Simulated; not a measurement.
# Reflectivity of MoP

MoP, hexagonal, space group P6̄m2 (No. 187); a = 3.223 Å and c = 3.191 Å. The response was computed with LDA, from independent transitions between the bands, on a mesh of 12 × 12 × 9 k-points. The carriers enter as a Drude term with a damping of 0.05 eV, which is set by hand. The field points across the optic axis.

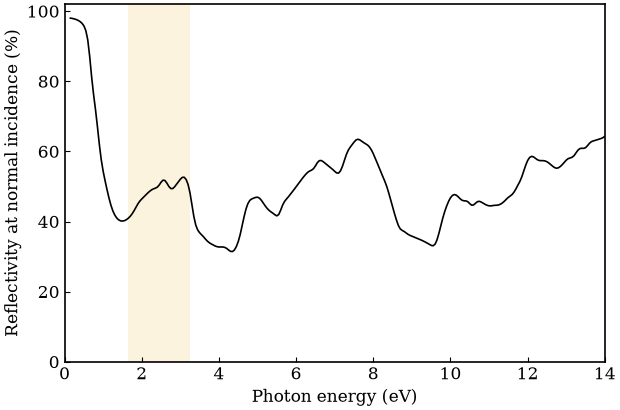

At 0.5 eV the metal reflects 96 % of the light. Within the visible range (shaded) the value runs between 41 and 53 %. The carriers alone would have a plasma energy of 5.2 eV; transitions between bands shape the curve as well.

The mesh is coarse for a metal, so the part at low energy may not be settled. Local fields are left out.

Run time: 49 s on 4 threads of Intel Xeon at 2.70GHz, shared host (SCF and optical response, LDA, MoP, 2 atoms, k-mesh 11×11×10, cutoff 420 eV, dense mesh 12×12×9).
